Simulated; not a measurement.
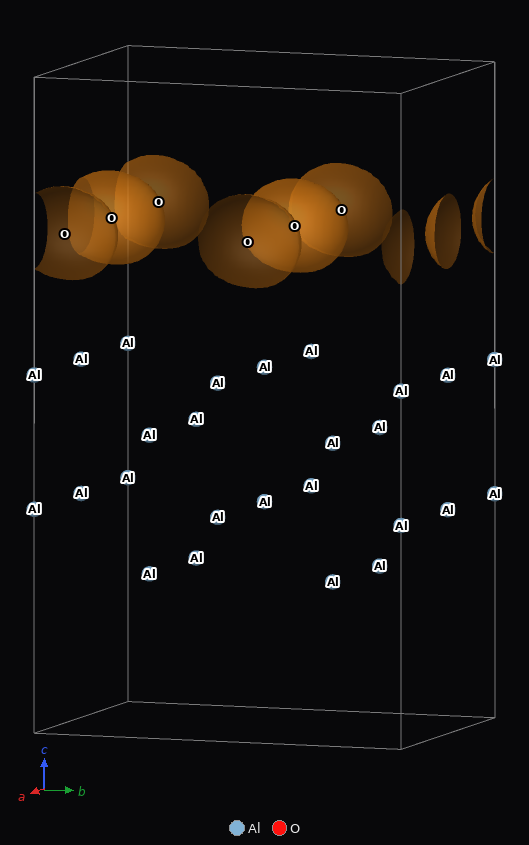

Figure 1: Al₄O (slab). Isosurfaces of the magnetisation density (up minus down) at +0.05 (orange) and −0.05 e/Å³ (purple), seen slightly off an axis.

A point of a scan over the structure, not its minimum; not relaxed (largest force 1.1 eV/Å); PAW files of the earlier set (soft_1); spin-polarised.

These are results of DFT LDA, scalar-relativistic, plane waves, PAW, not measurements.

Describe the spin distribution.

Answer. The spin density sits on O: +1.7 μB in one cell of 5 atoms: a single local moment. The cell of the calculation (5 atoms) carries 1.8 μB of net spin moment. Only one sign reaches the isovalue.

Run time: the LDA single point behind this (5 atoms in its input) needed 63 s of wall time on one thread of Arm Neoverse N1, with a peak memory of 0.42 GiB. The host was shared with other jobs. The program was a development build.
